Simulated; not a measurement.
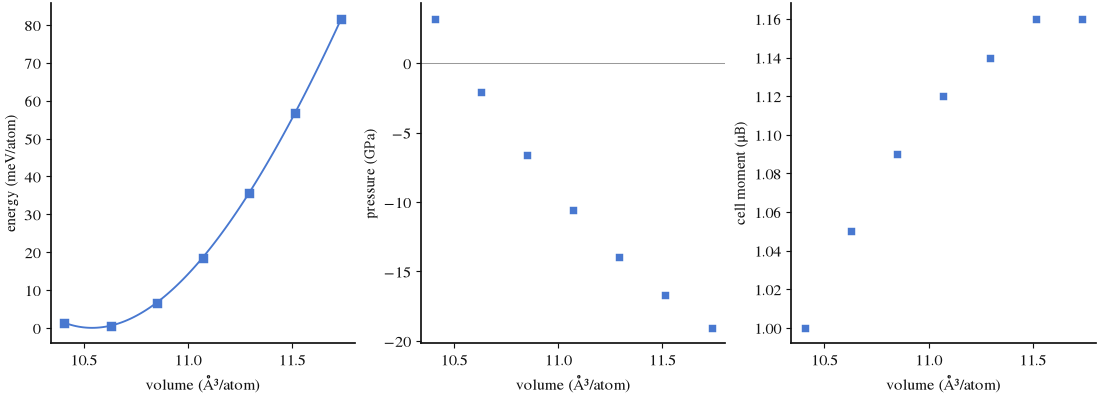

How it was computed, with an electronic-structure code: all-electron LAPW DFT, collinear spins; energies at scaled volumes of the given cell, shape and fractions fixed, counted from the fit's minimum, third-order Birch-Murnaghan fit. Level: PBEsol, collinear spin.

| setting | value |
| --- | --- |
| k mesh | 10×10×5 |
| occupations | Fermi–Dirac |
| smearing width | 0.05 eV |
| potentials | all electron LAPW, scalar relativistic |
| program settings | basis error eV/atom 0.001 |

Cell as given: a = 2.791 Å, b = 2.791 Å, c = 5.684 Å, α = 90.00°, β = 90.00°, γ = 90.00°; 4 atoms.

Figure. Energy, pressure and cell moment against volume for Mn₃Si, space group P4/mmm (No. 123).

A third-order Birch–Murnaghan fit gives V0 = 10.54 Å³/atom, B0 = 251 GPa and B′ = 6.3. The energy is 1.33 meV/atom at volume 10.41 Å³/atom and 81.60 meV/atom at 11.74 Å³/atom; the lowest computed point is at volume 10.63 Å³/atom (0.62 meV/atom), and no other minimum shows. The pressure falls from 3.19 GPa at volume 10.41 Å³/atom to −19.06 GPa at 11.74 Å³/atom, and changes sign near 10.54 Å³/atom. The cell moment rises from 1.00 μB at volume 10.41 Å³/atom to 1.16 μB at 11.74 Å³/atom.

Note: the program warns: seeded moment not kept; shape and atomic fractions are frozen while scaling, which makes layered, chain and framework solids too stiff.

Time and hardware: the PBEsol equation of state behind this (4 atoms in its input) needed 4.5 min on 4 threads of Arm Neoverse V2. The host was shared, and the program was a development build.
